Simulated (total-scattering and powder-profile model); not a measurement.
# The size of a GaAs particle from small-angle scattering

A sphere 2.4 nm across, with 334 atoms, was cut from crystalline GaAs, and its scattering of X-rays was summed over all pairs of atoms. It lies in vacuum.

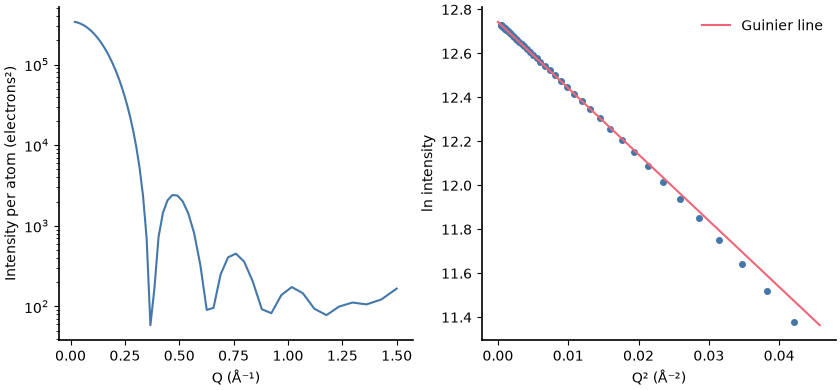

At small Q the intensity follows exp(−Q²R_g²/3). The slope of ln I against Q² is −30.1 Å², so R_g = √(3 × 30.1) = 9.5 Å; the atoms' positions give 9.3 Å. For a smooth sphere R_g = √(3/5) R, 9.3 Å for the radius of 12 Å. The first minimum, at 0.37 Å⁻¹, tells the size too: a sphere has it where QR = 4.49, so R = 12.1 Å. This is not the usual form of GaAs, which has the space group F4̄3m.

Values given without a source come from calculations.
